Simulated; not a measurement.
# CsPbCl₃: X-ray emission and the states behind it

CsPbCl₃ in the cubic space group Pm3̄m, with a = 5.605 Å. Calculated with the PBEsol functional (a plane-wave cutoff of 420 eV and 6 × 6 × 6 k-points); the density of states was taken on 8 × 8 × 8 k-points. Each emission line was made from the density of states around the emitting atom, broadened by 0.2 eV (Gaussian, full width), by the core hole's lifetime and by 0.05 eV more for each eV of depth, for the lifetime of the hole that is left in the band, without transition matrix elements; energies count from the valence-band top, not from the core level.

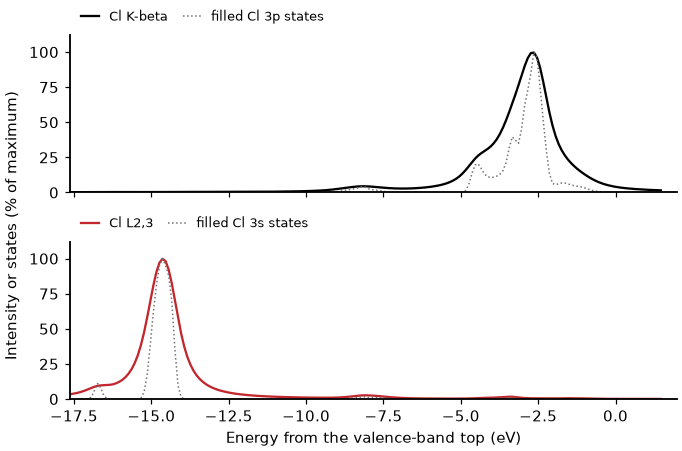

Maxima of at least 15 % of a line's height: Cl K-beta at −2.7 eV; Cl L2,3 at −14.6 eV. Each line shows only some of the states around its own atom: Cl K-beta the p states of Cl; Cl L2,3 the s and d states of Cl (this run's projection holds Cl 3s alone).

Spin–orbit coupling is left out. It splits the 6p states of Pb by over 1 eV, so the real states there look different.

The run (SCF, bands and DOS, PBEsol, CsPbCl3, 5 atoms, k-mesh 6×6×6, cutoff 420 eV, dense mesh 8×8×8) took 9.4 s on 4 threads of Intel Xeon Platinum 8375C at 2.90GHz (Ice Lake), shared host.
